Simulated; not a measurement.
**Cr2O3 (Eskolaite): optical spectrum from first principles**

What colour and refractive index does Cr2O3 (Eskolaite) have at this level of theory?

Calculated with an electronic-structure code; DFT, PBE, plane-wave PAW, default files, scalar-relativistic, independent-particle optical response without local fields.

In doubt: warnings of the run leave room for a lower electronic state, so energies may not be the lowest and differences between runs may mislead.

## (1) Set-up

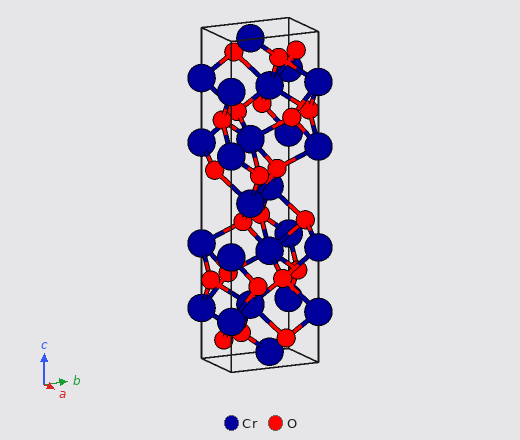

The cell as given, slightly off an axis (chromium blue, oxygen red). This picture shows the conventional cell, with its axes. Some periodic images of atoms are drawn too.

## (2) Spectrum

The spectrum is a sum over vertical transitions between filled and empty bands at the fixed density, so many empty bands are needed.

File input.yaml:

```yaml
crystal:
  lattice:
    - [2.4785, 1.4309626422, 4.5307666667]
    - [-2.4785, 1.4309626422, 4.5307666667]
    - [0.0, -2.8619252844, 4.5307666667]
  atoms:
    - { symbol: Cr, position: [0.34748, 0.34748, 0.34748], spin: 3.0 }
    - { symbol: Cr, position: [0.15252, 0.15252, 0.15252], spin: 3.0 }
    - { symbol: Cr, position: [0.65252, 0.65252, 0.65252], spin: 3.0 }
    - { symbol: Cr, position: [0.84748, 0.84748, 0.84748], spin: 3.0 }
    - { symbol: O, position: [0.5558, 0.25, 0.9442] }
    - { symbol: O, position: [0.25, 0.9442, 0.5558] }
    - { symbol: O, position: [0.9442, 0.5558, 0.25] }
    - { symbol: O, position: [0.4442, 0.75, 0.0558] }
    - { symbol: O, position: [0.75, 0.0558, 0.4442] }
    - { symbol: O, position: [0.0558, 0.4442, 0.75] }
magnetization:
  spin_polarized: true
kpoints:
  mp_grid: { grid: [6, 6, 6] }
scf:
  occupations: { method: fermi_dirac, width: 0.05 }
hamiltonian:
  xc: pbe
  pseudopotentials: { kind: paw }
output:
  optics:
    e_range: [0, 14]
    de: 0.05
    sigma: 0.15
    nscf_kmesh: { grid: [6, 6, 6] }
    bands: { spectra_wanted_up_to: 14 }
```

On the command line:

```sh
> dft run input.yaml --threads 4 --pin off --max-ram 8192MiB --backend cpu --events-out ev --progress --plain --runs-dir out
```

Numbers of over 12 decimals in the logs are rounded to 6 here.

Output:

```text
Engine: dft, x86_64-unknown-linux-gnu
Pseudopotentials: kind: paw
Pseudopotential: Cr, paw, valence charge 14, recommended cutoff 420 eV (normal), Cr.paw
Pseudopotential: O, paw, valence charge 6, recommended cutoff 420 eV (normal), O.paw
Functional definition: PBE
  parameter kappa = 0.804
  parameter beta = 0.066725
  exchange = pbe_x(kappa = kappa, mu = beta*pi^2/3)
  correlation = pbe_c(beta = beta)
Crystal: 10 atoms, lattice volume = 96.414 Å³
Basis set: ecut = 420 eV, 1857 PW (Γ)
Bands: 63, of which v1, the nominal top of the filled ones, is band 46 counted from 1 (45 counted from 0)
Symmetry: 12 space group operations
Space group: R-3c (ITA 167), of the structure as read, at distance tolerance 4.6e-5 Å
Magnetic group: BNS 167.103 (UNI 1333), of the structure as read, at distance tolerance 4.6e-5 Å
k-points: 32 of 216
Non-local potential: Cr, projectors of the file, l = 0: 3, l = 1: 2, l = 2: 3, l = 3: 1
Non-local potential: O, projectors of the file, l = 0: 2, l = 1: 2, l = 2: 1
PAW form: soft (Blöchl's): semilocal exchange-correlation on the pseudo side does not see the compensation charge
PAW one-centre angular grid: Cr, 590 points (default); XC on 64 Gauss nodes
PAW one-centre angular grid: O, 110 points (default); XC on 64 Gauss nodes
Initial density: superposition of atomic densities (chi_scale 0.1, normalization cell, long waves kept (reshape's long-wave potential 0.01 eV rms))
Starting moments: Σ|m| = 12 μB on 4 of 10 sites
Initial wavefunctions: pseudopotential atomic-orbital guess
Functional: x = pbe(κ = 0.804, μ = 0.219515), c = pbe(β = 0.066725)
iter 1 solved again at ethr=1.75e-3 eV; its pass at ethr=3.10e-3 eV (dr2=1.61e0 eV) is discarded
SCF iter   1: F=—  HF=-16920.334772 eV  |F-HF|=—  |Δ(HF+E_count)|=         —  Δρ=5.57e-2 (↑5.57e-2 ↓4.41e-2)  dr2=1.61e0  dr2_m=1.54e0  M=11.989 μB ∫|m|=12.197 μB  β_m=0.30  ethr=1.75e-3  ⟨swp⟩=1.0  Hψ=17699  notcnv=0
Mixer restart at iter 1: flushing history
preconditioner: auto → Resta (q_TF=auto, 2.707 Å⁻¹)  ε∞=8.3  [insulator: Δε(μ)=0.232 eV  Ē_g=10.851 eV  σ=0.050 eV  W_gap=0.81  n_scr=26 (ndim 8)  ℏωp=29.3 eV  f_vac=0.000  D(μ)=0.20/eV (n_scr^D=0)  ε∞_Penn≈8.3]
spin=Collinear: Resta preconditioning applied to the charge; magnetization (m = ρ↑ − ρ↓) channel mixes plain (no charge-response kernel on spin).
SCF iter   2: F=—  HF=-16920.033393 eV  |F-HF|=—  |Δ(HF+E_count)|=   3.01e-1  Δρ=4.16e-2 (↑4.16e-2 ↓3.18e-2)  dr2=7.97e-1  dr2_m=8.33e-1  M=11.996 μB ∫|m|=12.199 μB  β_m=0.65  ethr=1.75e-3  ⟨swp⟩=2.0  Hψ=5086  notcnv=0
SCF iter   3: F=—  HF=-16919.940719 eV  |F-HF|=—  |Δ(HF+E_count)|=   9.27e-2  Δρ=6.12e-3 (↑6.12e-3 ↓4.05e-3)  dr2=8.98e-2  dr2_m=3.01e-3  M=12.000 μB ∫|m|=12.156 μB  β_m=0.61  ethr=8.67e-4  ⟨swp⟩=2.1  Hψ=8305  notcnv=0  defer=87
SCF iter   4: F=—  HF=-16919.938814 eV  |F-HF|=—  |Δ(HF+E_count)|=   1.90e-3  Δρ=2.34e-3 (↑1.79e-3 ↓2.34e-3)  dr2=1.14e-2  dr2_m=7.40e-4  M=12.000 μB ∫|m|=12.155 μB  β_m=0.80  ethr=9.76e-5  ⟨swp⟩=2.5  Hψ=7015  notcnv=0  defer=87
SCF iter   5: F=—  HF=-16919.944041 eV  |F-HF|=—  |Δ(HF+E_count)|=   5.23e-3  Δρ=6.03e-4 (↑6.03e-4 ↓5.51e-4)  dr2=1.50e-3  dr2_m=5.52e-5  M=12.000 μB ∫|m|=12.144 μB  β_m=0.90  ethr=1.24e-5  ⟨swp⟩=2.0  Hψ=6550  notcnv=0  defer=87
SCF iter   6: F=—  HF=-16919.944971 eV  |F-HF|=—  |Δ(HF+E_count)|=   9.30e-4  Δρ=2.17e-4 (↑2.17e-4 ↓1.74e-4)  dr2=2.23e-4  dr2_m=2.80e-6  M=12.000 μB ∫|m|=12.142 μB  β_m=0.92  ethr=1.63e-6  ⟨swp⟩=2.5  Hψ=6996  notcnv=0  defer=87
SCF iter   7: F=—  HF=-16919.945065 eV  |F-HF|=—  |Δ(HF+E_count)|=   9.38e-5  Δρ=1.22e-4 (↑1.22e-4 ↓6.74e-5)  dr2=2.48e-5  dr2_m=1.27e-6  M=12.000 μB ∫|m|=12.141 μB  β_m=0.96  ethr=2.43e-7  ⟨swp⟩=2.5  Hψ=6627  notcnv=0  defer=87
SCF iter   8: F=—  HF=-16919.945080 eV  |F-HF|=—  |Δ(HF+E_count)|=   1.47e-5  Δρ=4.56e-5 (↑3.19e-5 ↓4.56e-5)  dr2=4.79e-6  dr2_m=6.91e-8  M=12.000 μB ∫|m|=12.142 μB  β_m=0.98  ethr=2.69e-8  ⟨swp⟩=2.5  Hψ=6636  notcnv=0  defer=87
SCF iter   9: F=—  HF=-16919.945082 eV  |F-HF|=—  |Δ(HF+E_count)|=   1.86e-6  Δρ=1.67e-5 (↑1.67e-5 ↓9.98e-6)  dr2=5.79e-7  dr2_m=1.51e-8  M=12.000 μB ∫|m|=12.142 μB  β_m=0.99  ethr=5.21e-9  ⟨swp⟩=2.0  Hψ=5683  notcnv=0  defer=87
SCF iter  10: F=—  HF=-16919.945082 eV  |F-HF|=—  |Δ(HF+E_count)|=   1.62e-7  Δρ=2.77e-6 (↑2.77e-6 ↓2.73e-6)  dr2=2.33e-8  dr2_m=1.57e-10  M=12.000 μB ∫|m|=12.142 μB  β_m=0.98  ethr=6.30e-10  ⟨swp⟩=2.0  Hψ=5439  notcnv=0  defer=87
SCF iter  11: F=—  HF=-16919.945082 eV  |F-HF|=—  |Δ(HF+E_count)|=   1.07e-8  Δρ=9.43e-7 (↑9.43e-7 ↓6.64e-7)  dr2=1.92e-9  dr2_m=4.85e-11  M=12.000 μB ∫|m|=12.142 μB  β_m=0.91  ethr=2.53e-11  ⟨swp⟩=2.0  Hψ=6433  notcnv=0  defer=87
SCF iter  12: F=—  HF=-16919.945082 eV  |F-HF|=—  |Δ(HF+E_count)|=  1.64e-10  Δρ=3.09e-7 (↑3.09e-7 ↓1.68e-7)  dr2=1.80e-10  dr2_m=9.47e-12  M=12.000 μB ∫|m|=12.142 μB  β_m=0.96  ethr=2.08e-12  ⟨swp⟩=2.0  Hψ=5449  notcnv=0  defer=87
SCF iter  13: F=—  HF=-16919.945082 eV  |F-HF|=—  |Δ(HF+E_count)|=  4.73e-11  Δρ=2.99e-8 (↑2.99e-8 ↓1.74e-8)  dr2=1.49e-12  dr2_m=1.49e-13  M=12.000 μB ∫|m|=12.142 μB  β_m=0.97  ethr=1.00e-12  ⟨swp⟩=1.0  Hψ=4032  notcnv=0  defer=87
SCF iter  14: F=-16919.945082 eV  HF=-16919.945082 eV  |F-HF|=0.00e0  |Δ(HF+E_count)|=  3.64e-12  Δρ=1.70e-8 (↑1.70e-8 ↓1.28e-8)  dr2=7.04e-13  dr2_m=7.50e-15  M=12.000 μB ∫|m|=12.142 μB  ethr=1.00e-12  ⟨swp⟩=4.5  Hψ=9446  notcnv=0
SCF 1 converged in 14 iterations: F = -16919.945082 eV  dr2 = 7.04e-13
  greatest PAW one-centre occupation: 1.000 electrons in one spin orbital (limit 2), on the Cr atom at site 3 (counted from 0), in its partial waves of l = 0
WARN: an SCF from antiferromagnetic starting moments (3.00, -3.00, -3.00, 3.00, 0.00, 0.00, 0.00, 0.00, 0.00, 0.00 Bohr magnetons, atom by atom) was not made, by what the run has read of turns of its moments that order reads lower: the deck asks for what bars it, or types moments that do (magnetization.spin_polarized, in the input reference, names some of the keys), or the run goes by scf.lower_state_search: light, the default, which as a rule tries one only behind a close that has lost an order of both signs, or on which an open d or half-filled 4f shell of a PAW file has lost a moment that was set nearer to Hund's than to what is left; [rest of the remark cut]
NSCF: frozen V_eff on 32 k-points
output.optics: what the bands over the 95 summed would add to eps1, eps2 and the energy-loss function is held between a lower and an upper bound (7 Lanczos steps). eps1, eps2 and their loss function (loss_summed_bands) are given on every row as the summed bands alone make them. Along an axis, on a row where the two bounds hold the loss function to about 1 % of the greater of itself and 0.5 % of |1/eps|, its cell (loss_completed) is given, with the completed eps1 and eps2 that it is formed of (a cell that is left empty reads nan in the table and null in the record). The two bounds hold it so along every axis on all 281 rows up to 14.000 eV. [rest of the remark cut]
SCF converged after 14 iterations
Magnetization: 11.9997 μB (51.9998 up, 40.0002 down)
Absolute magnetization: 12.1495 μB (∫|ρ↑−ρ↓|, with the PAW one-centre terms)
Spin contamination: 0.0705 ħ² per cell (⟨S²⟩ above its minimum at these occupations)
Per-site moments (μB) at R_I (Å): [(2.411197, 0.810299), (2.411197, 0.810299), (2.411197, 0.810299), (2.411197, 0.810299), (0.015402, 0.810299), (0.015402, 0.810299), (0.015402, 0.810299), (0.015402, 0.810299), (0.015402, 0.810299), (0.015402, 0.810299)]
Free energy (F): -16919.945082 eV
Harris-Foulkes:  -16919.945082 eV  (|F-HF|=0.00e0)
Internal energy: -16919.944938 eV  (E = F + TS)
E sigma→0 (E₀):  -16919.945010 eV
Entropy (-TS):   -0.000144 eV (-0.014 meV/atom)
Fermi energy:    13.300492 eV
--- Per-component energies (eV) ---
  E_band       = -854.252275
  E_kinetic    = 2417.488016
  E_local      = -7891.350864  (includes V_loc(G=0)·N_el)
  E_nonlocal   = 614.136787
  E_hartree    = 3226.042081
  E_xc         = -997.615796
  E_vxc        = -1272.556350  (∫ρ·V_xc dr)
  E_paw        = -5733.926310  (= ΣΔE_a)
  E_vpaw       = -1174.070423  (= ΣTr[D̂ρ^β])
  E_aug_tail   = 0.016445  (compensation charges beyond the density's cutoff)
  E_ewald      = -8554.735299
  E_smearing   = -0.000144  (= −TS)
  E_closure    = -0.000000  (closes the sum)
  Σ components = -16919.945082   (vs F -16919.945082, Δ=0.00e0)
--- Band table (eV; the first three rows and the last of 64) ---
  k-point 0 ↑: bands = [... 42 lower, 11.2510, 11.6785, 11.6785, 11.8062, 11.8523, 11.8523, 12.5862, 12.6998, ... 13 higher]
  k-point 1 ↑: bands = [... 42 lower, 11.4775, 11.6715, 11.7465, 11.8894, 11.9550, 11.9616, 12.5611, 12.5961, ... 13 higher]
  k-point 2 ↑: bands = [... 42 lower, 11.7951, 11.8453, 11.9406, 12.0210, 12.1684, 12.1846, 12.3621, 12.4079, ... 13 higher]
  k-point 31 ↓: bands = [... 42 lower, 14.7777, 14.7777, 14.9462, 14.9462, 15.0056, 15.0056, 15.0056, 15.0056, ... 13 higher]
```

Wall time 4.3 min (4 threads of Intel Xeon at 2.50GHz (Skylake/Cascade Lake), shared host); peak memory 2.9 GiB; 12 min of CPU time.

Numbers from this step:

* magnetization: 12.00 μB
* absolute magnetization: 12.15 μB
* electronic dielectric constant ε∞, mean over x, y and z (by symmetry where fewer were run): 9.173
* absorption onset, first axis (α over 10⁴ cm⁻¹, or the direct gap if that lies higher): 1.292 eV
* main peak of Im epsilon, first axis: 5.643 eV
* centre of weight of the strongest loss peak in the window: 10.79 eV
* photocurrent from vertical transitions in a film 500 nm thick on a perfect mirror (two passes), AM1.5G, no front reflection, all carriers collected: 36.80 mA/cm²
* least direct gap on the mesh: 1.224 eV
* bands summed: 95
* spectra valid up to: 24.63 eV
* program's estimate of the k-sum error in Im epsilon: 0.06 %
* electrons in the f-sum: 45.36

Im ε against photon energy; read off at these points:

```csv
photon energy (eV),E ∥ x or y,E ∥ z
0.0,0,0
1.0,0.00433,0.0176
2.0,6.10,9.36
2.4,7.37,8.24
3.0,6.72,6.25
4.0,2.96,3.53
5.0,5.78,6.67
5.5,8.23,9.34
5.6,8.63,9.14
6.0,7.35,6.51
7.0,6.52,6.49
8.0,5.03,4.68
9.0,3.09,3.47
10.0,1.76,1.86
11.0,1.07,1.09
12.0,1.07,0.979
13.0,1.72,1.67
14.0,1.93,1.53
```

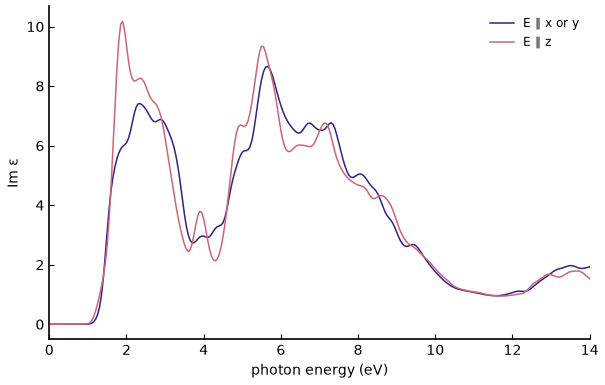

Im ε against photon energy.

The Re ε by photon energy:

| photon energy (eV) | E ∥ x or y | E ∥ z |
| --- | --- | --- |
| 0 | 8.99 | 9.53 |
| 1 | 10.2 | 11.1 |
| 2 | 10.0 | 8.51 |
| 3 | 4.85 | 3.02 |
| 4 | 5.31 | 4.67 |
| 5 | 6.62 | 6.63 |
| 6 | 2.45 | 1.30 |
| 7 | 1.40 | 1.77 |
| 8 | -0.0869 | -0.0230 |
| 9 | -1.14 | -1.19 |
| 10 | -0.607 | -0.614 |
| 11 | 0.453 | 0.378 |
| 12 | 1.30 | 1.19 |
| 13 | 1.77 | 1.40 |
| 14 | 1.37 | 1.12 |

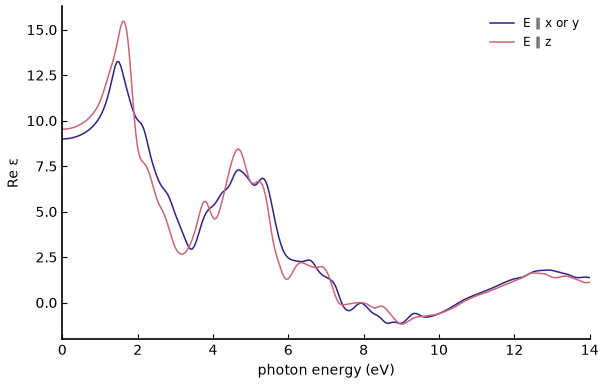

Re ε against photon energy.

Values under 1 per cm are given as 1. Table of absorption coefficient by photon energy:

| photon energy (eV) | E ∥ x or y (1/cm) | E ∥ z (1/cm) |
| --- | --- | --- |
| 0.00 | 1 | 1 |
| 1.00 | 68.6 | 268 |
| 2.00 | 1.9e5 | 2.9e5 |
| 3.00 | 4.0e5 | 4.3e5 |
| 4.00 | 2.5e5 | 3.1e5 |
| 5.00 | 5.3e5 | 6.0e5 |
| 6.00 | 9.9e5 | 9.9e5 |
| 7.00 | 1.2e6 | 1.1e6 |
| 8.00 | 1.3e6 | 1.2e6 |
| 9.00 | 1.4e6 | 1.4e6 |
| 10.00 | 1.1e6 | 1.1e6 |
| 11.00 | 6.6e5 | 6.9e5 |
| 12.00 | 5.3e5 | 5.1e5 |
| 13.00 | 7.8e5 | 8.2e5 |
| 14.00 | 1.0e6 | 8.9e5 |

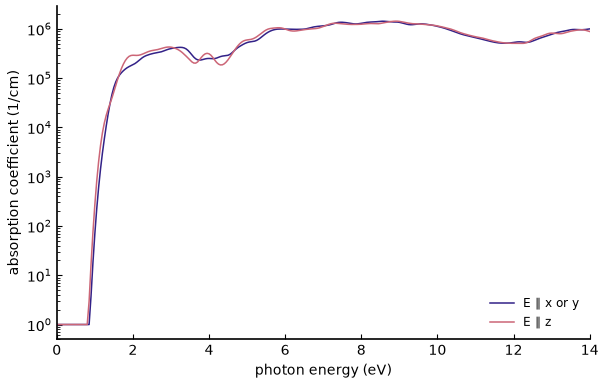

Absorption coefficient, plotted against photon energy.

The loss function −Im 1/ε at q → 0 by energy loss; read off at these points:

```
energy loss (eV)  E ∥ x or y   E ∥ z
            0.50           0       0
            1.00      4.1e-5  1.4e-4
            1.50      0.0169  0.0119
            2.00      0.0442  0.0585
            2.50      0.0713  0.0823
            3.00      0.0978   0.130
            3.50       0.160   0.125
            4.00      0.0800   0.103
            4.50      0.0601  0.0427
            5.00      0.0748  0.0754
            5.50      0.0796  0.0862
            6.00       0.122   0.148
            6.50       0.138   0.149
            7.00       0.147   0.143
            7.50       0.164   0.185
            8.00       0.199   0.214
            8.50       0.217   0.234
            9.00       0.284   0.258
            9.50       0.354   0.362
           10.00       0.507   0.484
           10.50       0.816   0.776
           10.65       0.850   0.843
           10.75       0.844   0.855
           11.00       0.792   0.821
           11.50       0.566   0.638
           12.00       0.376   0.412
           12.50       0.282   0.300
           13.00       0.283   0.352
           13.50       0.324   0.350
           14.00       0.345   0.427
```

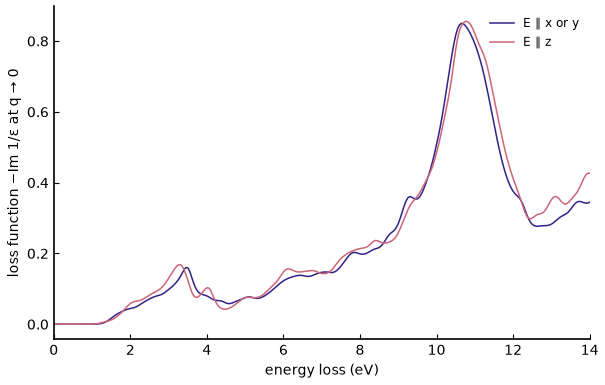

Loss function −Im 1/ε at q → 0, plotted against energy loss.

Refractive index n and extinction k against photon energy:

| photon energy (eV) | n, E ∥ x or y | k, E ∥ x or y | n, E ∥ z | k, E ∥ z |
| --- | --- | --- | --- | --- |
| 0 | 3.00 | 0 | 3.09 | 0 |
| 2 | 3.30 | 0.924 | 3.25 | 1.44 |
| 4 | 2.39 | 0.620 | 2.29 | 0.770 |
| 6 | 2.26 | 1.63 | 1.99 | 1.63 |
| 8 | 1.57 | 1.60 | 1.53 | 1.53 |
| 10 | 0.793 | 1.11 | 0.821 | 1.13 |
| 12 | 1.22 | 0.436 | 1.17 | 0.419 |
| 14 | 1.37 | 0.704 | 1.23 | 0.625 |

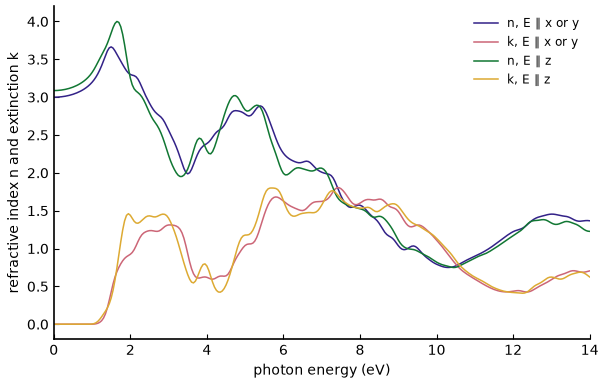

Refractive index n and extinction k, plotted against photon energy.

From ε follow the optical constants at some laser and lamp lines:

| wavelength (nm) | n xy | k xy | R (%) xy | 1/α xy | n z | k z | R (%) z | 1/α z |
| --- | --- | --- | --- | --- | --- | --- | --- | --- |
| 1550 | 3.11 | 0.000 | 26.3 | over 1 mm | 3.22 | 0.000 | 27.6 | over 1 mm |
| 1064 | 3.32 | 0.016 | 28.9 | 5.2 µm | 3.47 | 0.045 | 30.6 | 1.9 µm |
| 800 | 3.65 | 0.534 | 33.3 | 119 nm | 3.92 | 0.451 | 35.8 | 141 nm |
| 633 | 3.32 | 0.911 | 31.8 | 55 nm | 3.36 | 1.456 | 36.4 | 35 nm |
| 450 | 2.76 | 1.234 | 29.5 | 29 nm | 2.58 | 1.438 | 30.6 | 25 nm |
| 308 | 2.40 | 0.614 | 19.6 | 40 nm | 2.28 | 0.740 | 19.3 | 33 nm |
| 248 | 2.78 | 1.040 | 27.6 | 19 nm | 2.83 | 1.178 | 29.5 | 17 nm |

Rows near the edge hang on the gap, which this functional as a rule makes too small, and phonon-assisted absorption is left out.

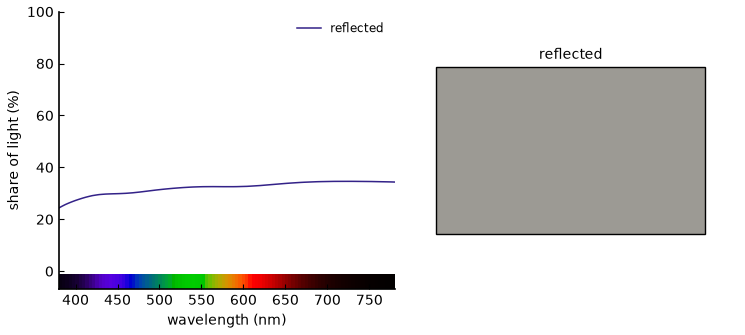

Light reflected across the visible range, with the colour that it makes of daylight (sRGB).

In reflection the computed colour is grey: x = 0.320, y = 0.338, luminous reflectivity 32 %.

The f-sum over the summed bands holds 45.4 of the cell's 92 electrons outside the frozen cores. Up to 14 eV the strength has a mean oscillator energy of 5.3 eV, close to the main peak.

## (3) Summary of results

| Quantity | Value |
| --- | --- |
| electronic dielectric constant ε∞, mean over x, y and z (by symmetry where fewer were run) (independent particles) | 9.17 |
| absorption onset, first axis (α over 10⁴ cm⁻¹, or the direct gap if that lies higher) | 1.29 eV |
| main peak of Im epsilon, first axis | 5.64 eV |
| centre of weight of the strongest loss peak in the window, first axis | 10.8 eV |
| photocurrent from vertical transitions in a film 500 nm thick on a perfect mirror (two passes), AM1.5G, no front reflection, all carriers collected | 36.8 mA/cm² |

At this level (PBE, independent particles) Cr2O3 has a mean ε∞ = 9.17 and n = 3.11 at 1550 nm (E ∥ x); absorption sets in near 1.3 eV, and Im ε peaks at 5.6 eV (E ∥ x). The absorption coefficient passes 10⁴ cm⁻¹ at 1.29 eV, in the infrared, so it absorbs across the visible. Distinct maxima of Im ε, read by a parabola through the highest points, lie at 2.34 eV (7.4), 5.64 eV (8.7) and 7.30 eV (6.8) for E ∥ x or y. The static values by axis are 8.99 (xy), 9.53 (z). The f-sum over the summed bands holds 45.4 of the cell's 92 electrons outside the frozen cores. Up to 14 eV the strength has a mean oscillator energy of 5.3 eV, close to the main peak. In reflection the computed colour is grey: x = 0.320, y = 0.338, luminous reflectivity 32 %. Excitons and phonon-assisted transitions are missing, and so are local fields; PBE gaps are as a rule too small, which pulls the onset down and ε∞ up. In the base run ε includes the program's bounded estimate of what the bands above those summed add. The magnetic state comes from one start and need not be the lowest.

[Logs are printed without paths, hosts, clocks, repeated set-up lines and the standing remarks that a program may print on its own settings, such as how far it seeks lower states.]

[Hosts, paths, dates, database ids (printed as entryN), source tags and the programs' standing remarks are cut or masked in the printed files.]
